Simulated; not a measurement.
# WS₂ and WSe₂: how the bands change down the column

WS₂ and WSe₂ in one structure type (P6₃/mmc), both calculated with the LDA functional. They differ in one element alone, S and Se, which stand in one column of the periodic table. Each panel has its zero at its own valence-band top.

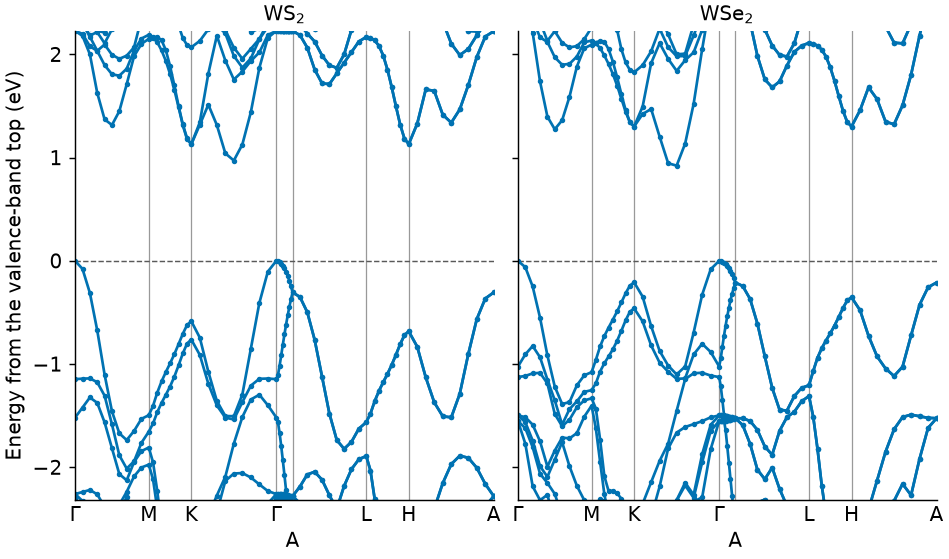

| compound | a (Å) | gap on the path (eV) | kind | valence top | conduction bottom |
| --- | --- | --- | --- | --- | --- |
| WS₂ | 3.18 | 0.97 | indirect | Γ | between K and Γ (about 50 % of the way from K) |
| WSe₂ | 3.29 | 0.92 | indirect | Γ | between K and Γ (about 50 % of the way from K) |

From WS₂ to WSe₂ the gap falls, from 0.97 to 0.92 eV. Both gaps are indirect on this path. Spin–orbit coupling is left out, which matters most for the heaviest of them.

Wall times of the underlying runs (SCF and bands, LDA, 6 atoms, k-mesh 6×6×2, cutoff 420 eV), all on 1 × NVIDIA H100 80GB HBM3 (shared by up to 6 runs) with 3 threads of AMD EPYC 7R13 (Zen 3), shared host:

| formula | wall time |
| --- | --- |
| WS2 | 12 s |
| WSe2 | 12 s |
